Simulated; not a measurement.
# Phonon branches of GaAs

GaAs (space group F4̄3m, No. 216), a = 5.665 Å. The phonons were computed with r²SCAN from displaced atoms in supercells that cover a 6 × 6 × 6 mesh of wavevectors (a plane-wave cutoff of 500 eV and 6 × 6 × 6 k-points for the unit cell), at the computed lattice constants. The density of states beside it is slightly smoothed.

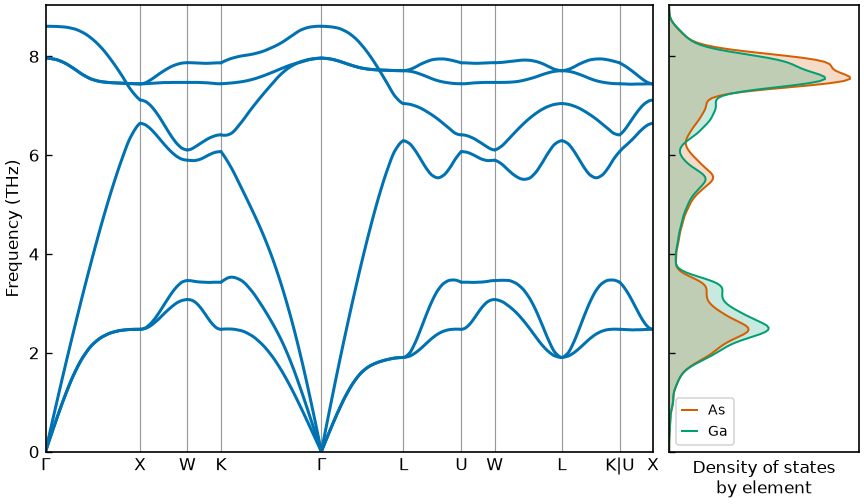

Six branches are drawn, three for each of the two atoms of the primitive cell. The highest frequency on these lines is 8.61 THz, at Γ. Half of the modes lie below 6.27 THz, and the density of states is highest near 7.55 THz. Along Γ–X, for example, the two lowest branches coincide: they are the transverse acoustic pair, which reaches 2.48 THz at X. The slopes of the acoustic branches next to Γ give speeds of sound towards X of 3.2 km/s for the two transverse waves and 4.8 km/s for the longitudinal one. The LO–TO splitting is included. It puts the highest mode at Γ, approached from X, at 8.61 THz; without it all modes there would lie at 7.96 THz or below.

```
point                   frequencies (THz)
    Γ          0.00 (3×), 7.97 (2×), 8.61
    X    2.48 (2×), 6.65, 7.12, 7.44 (2×)
    W  3.08, 3.46, 5.90, 6.11, 7.47, 7.87
    K  2.48, 3.43, 6.07, 6.41, 7.45, 7.87
    L    1.91 (2×), 6.29, 7.05, 7.71 (2×)
    U  2.48, 3.43, 6.07, 6.41, 7.45, 7.87
```

Cost of the run (finite-displacement phonons and thermal conductivity, r2SCAN, GaAs, 2 atoms in the unit cell, k-mesh 6×6×6, cutoff 500 eV, q-mesh 6×6×6, third-order supercell 3×3×3, dense mesh 19×19×19): 3.4 min of wall time on 1 × NVIDIA GB200 (shared by up to 2 runs) with 18 threads of Arm Neoverse V2, shared host.
